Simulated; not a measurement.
**Energy of ZnSe along a strain of the cell**

System: ZnSe (P4/nmm, 4 atoms in the cell).
Method: DFT PBEsol, scalar-relativistic, plane waves, PAW, PAW set soft_1, no spin polarisation.

The 5 runs differ only in the geometry, by a strain of the cell at fixed fractional positions. Against run 3, the strain is εzz = η. The structure derives from a Materials Project entry.

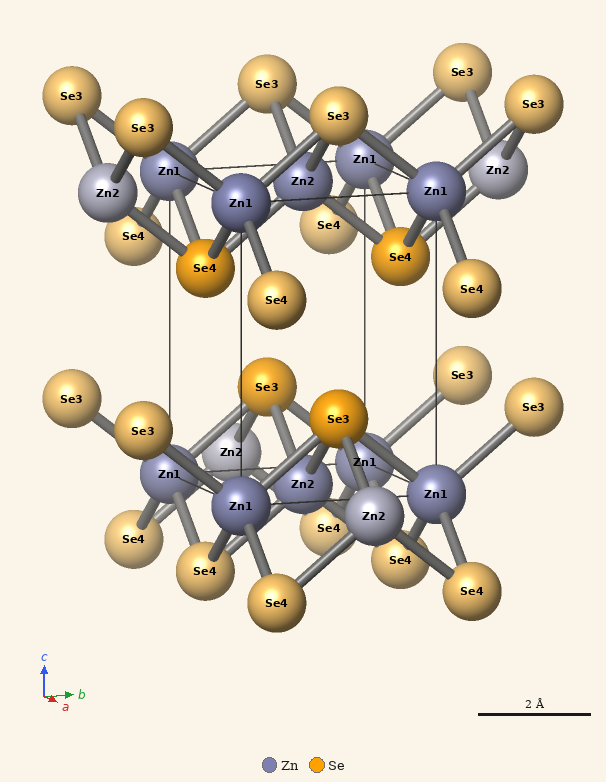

Figure 1. The structure of run 3 (ball-and-stick view of the cell of the calculation, seen slightly off an axis; neighbours outside the cell are drawn fainter; atoms are numbered from 1 in the order of the input).

### Input of run 3
```yaml
crystal:
  lattice:
    - [3.7443, 0.0, 0.0]
    - [0.0, 3.7443, 0.0]
    - [0.0, 0.0, 5.5286396999]
  atoms:
    - { symbol: Zn, position: [0.0, 0.0, 0.0] }
    - { symbol: Zn, position: [0.5, 0.5, 0.0] }
    - { symbol: Se, position: [0.0, 0.5, 0.268167705] }
    - { symbol: Se, position: [0.5, 0.0, 0.731832295] }
basis:
  ecutwfc: 520.0
kpoints:
  mp_grid: { grid: [8, 8, 6] }
hamiltonian:
  xc: pbesol
  pseudopotentials: { kind: paw, paw: { folder: soft_1 } }
scf:
  occupations: { method: gaussian, width: 0.05 }
output:
  forces: true
  stress: true
  eigenvalues: true
```

Command:
```bash
dft run input.yaml --threads 1 --pin off --max-ram 2048MiB --backend cpu --events-out ev --progress --plain --runs-dir out
```

Lattice vectors (Å) and fractional positions of run 3:
```
   3.744300    0.000000    0.000000
   0.000000    3.744300    0.000000
   0.000000    0.000000    5.528640
Zn  0.000000  0.000000  0.000000
Zn  0.500000  0.500000  0.000000
Se  0.000000  0.500000  0.268168
Se  0.500000  0.000000  0.731832
```

Run 2 differs from it as follows:
```diff
-    - [0.0, 0.0, 5.5286396999]
+    - [0.0, 0.0, 5.1969]
```

### Results, with one run withheld

```tsv
run	strain parameter η (%)	free energy per atom, from the lowest run given (meV)	pressure (GPa)	gap on the mesh (eV)
1	−12.0001	335.99	31.53	1.50
2	−6.0004	?	?	?
3	0.0000	47.32	13.22	1.91
4	6.0008	0.00	7.11	1.66
5	12.0004	6.53	2.48	1.41
```

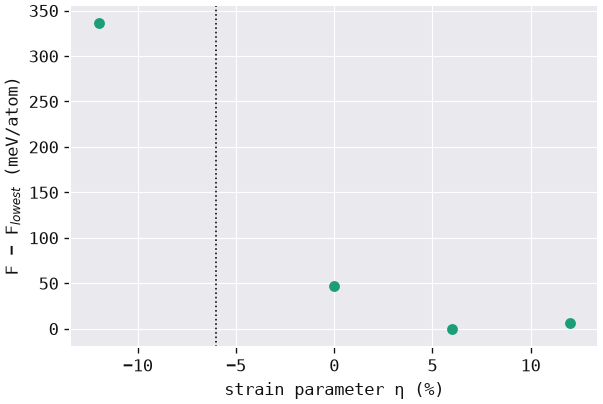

Figure 2. Free energy per atom of the runs given; the dotted line marks run 2.

What should run 2 give?

A quadratic polynomial in the coordinate, fitted to the 4 runs given, misses them by at most 2.36 meV per atom. With x = η − 1.5003, it reads F = 30.486 − 11.126 x + 0.85041 x² (meV per atom). At run 2 it gives 161.78 meV per atom, and the run itself gives 156.72. The fit has its minimum at η = 8.0419 %. So low a polynomial doesn't follow these energies more closely. The gap on the mesh lies between 1.41 eV (run 5) and 1.96 eV (run 2); run 2 has 1.96 eV. These are gaps of this functional on this mesh, which can miss the band edges; they aren't the measured gap.

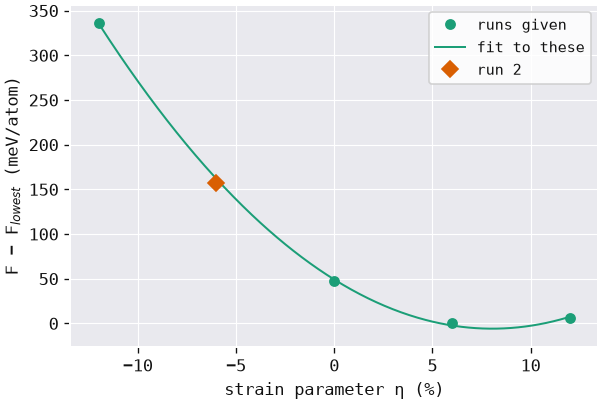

Figure 3. The fit and the withheld run.

### Output, shortened to warnings, some set-up lines, iterations and results (run 2)
```
Warning: [file] the record states the generating functional pbe (its physics header spells it `PBE`), which answers neither for hamiltonian.xc's functional nor for the pbesol family's — results may be inconsistent (PPs are generated against a specific XC)
Warning: [file] the record states the generating functional pbe (its physics header spells it `PBE`), which answers neither for hamiltonian.xc's functional nor for the pbesol family's — results may be inconsistent (PPs are generated against a specific XC)
Basis set: ecut = 520 eV, 1939 PW (Γ), exchange–correlation on 60×60×80 points (8 copies of the dense FFT grid, shifted against one another)
Symmetry: 16 space group operations
k-points: 60 of 384
Initial density: superposition of atomic densities (chi_scale 0.1, normalization cell, long waves kept (reshape's long-wave potential 0.08 eV rms))
[...]
SCF iter   1: F=—  HF=-17412.461535 eV  |F-HF|=—  |Δ(HF+E_count)|=         —  Δρ=6.67e-2  dr2=3.88e0  ethr=3.10e-3  ⟨swp⟩=6.8  Hψ=9411  notcnv=0
SCF iter   2: F=—  HF=-17411.562481 eV  |F-HF|=—  |Δ(HF+E_count)|=   8.99e-1  Δρ=2.10e-2  dr2=5.01e-1  ethr=3.10e-3  ⟨swp⟩=3.0  Hψ=3907  notcnv=0  defer=106
SCF iter   3: F=—  HF=-17411.395365 eV  |F-HF|=—  |Δ(HF+E_count)|=   1.67e-1  Δρ=1.42e-2  dr2=1.51e-1  ethr=8.95e-4  ⟨swp⟩=2.1  Hψ=3531  notcnv=0  defer=107
SCF iter   4: F=—  HF=-17411.358705 eV  |F-HF|=—  |Δ(HF+E_count)|=   3.67e-2  Δρ=6.31e-3  dr2=1.83e-2  ethr=2.69e-4  ⟨swp⟩=3.0  Hψ=3511  notcnv=0  defer=57
SCF iter   5: F=—  HF=-17411.362477 eV  |F-HF|=—  |Δ(HF+E_count)|=   3.77e-3  Δρ=1.17e-3  dr2=8.47e-4  ethr=3.27e-5  ⟨swp⟩=2.0  Hψ=3556  notcnv=0  defer=60
SCF iter   6: F=—  HF=-17411.362382 eV  |F-HF|=—  |Δ(HF+E_count)|=   9.47e-5  Δρ=6.67e-4  dr2=2.41e-4  ethr=1.51e-6  ⟨swp⟩=2.0  Hψ=3600  notcnv=0
SCF iter   7: F=—  HF=-17411.362500 eV  |F-HF|=—  |Δ(HF+E_count)|=   1.18e-4  Δρ=2.58e-4  dr2=5.04e-5  ethr=4.31e-7  ⟨swp⟩=2.0  Hψ=3600  notcnv=0
SCF iter   8: F=—  HF=-17411.362527 eV  |F-HF|=—  |Δ(HF+E_count)|=   2.75e-5  Δρ=4.33e-5  dr2=1.03e-6  ethr=9.00e-8  ⟨swp⟩=2.0  Hψ=3000  notcnv=0
SCF iter   9: F=—  HF=-17411.362529 eV  |F-HF|=—  |Δ(HF+E_count)|=   1.56e-6  Δρ=1.57e-5  dr2=1.09e-7  ethr=1.84e-9  ⟨swp⟩=2.2  Hψ=3146  notcnv=0
SCF iter  10: F=-17411.362529 eV  HF=-17411.362529 eV  |F-HF|=3.02e-9  |Δ(HF+E_count)|=  5.09e-10  Δρ=2.52e-6  dr2=4.19e-9  ethr=1.79e-10  ⟨swp⟩=5.6  Hψ=8688  notcnv=0
SCF 1 converged in 10 iterations: F = -17411.362529 eV  dr2 = 4.19e-9
SCF converged after 10 iterations
Free energy (F): -17411.362529 eV
Harris-Foulkes:  -17411.362529 eV  (|F-HF|=3.02e-9)
Internal energy: -17411.362529 eV  (E = F + TS)
E sigma→0 (E₀):  -17411.362529 eV
Fermi energy:    10.786755 eV
--- Per-component energies (eV) ---
  E_band       = -646.857349
  E_kinetic    = 530.714297
  E_local      = -9389.860320  (includes V_loc(G=0)·N_el)
  E_nonlocal   = 937.135776
  E_hartree    = 4392.455936
  E_xc         = -330.960386
  E_vxc        = -291.590656  (∫ρ·V_xc dr)
  E_paw        = -7892.689362  (= ΣΔE_a)
  E_vpaw       = -1218.168787  (= ΣTr[D̂ρ^β])
  E_aug_tail   = 0.000182  (compensation charges beyond the density's cutoff)
  E_ewald      = -5661.770266
  E_core_change = 3.611615  (= ΣΔE_core)
  E_smearing   = -0.000000  (= −TS)
  E_closure    = -0.000000  (closes the sum)
  Σ components = -17411.362529   (vs F -17411.362529, Δ=0.00e0)
--- Forces (eV/Å), atoms counted from 1 ---
  atom   1  Zn     0.00000000     0.00000000    -0.00000000
  atom   2  Zn     0.00000000     0.00000000     0.00000000
  atom   3  Se    -0.00000000     0.00000000     2.81663723
  atom   4  Se    -0.00000000     0.00000000    -2.81663723
  max |Σ_I F_I| component: 8.67e-19 eV/Å
--- Stress (GPa, compression-positive) ---
       21.936683       0.000000       0.000000
        0.000000      21.936683       0.000000
        0.000000       0.000000      19.718135
  P = ⅓ Tr σ = 21.1972 GPa (211.972 kbar)
```

Warnings of the run: the PAW datasets were made with another functional.

Cost: 5 timed runs behind this (PBEsol single point; inputs of 4 atoms) took 8.8 to 11 s of wall time each (median 10 s), on one thread of Intel Xeon Platinum 8375C (Ice Lake). The hosts were shared, and the program was a development build.
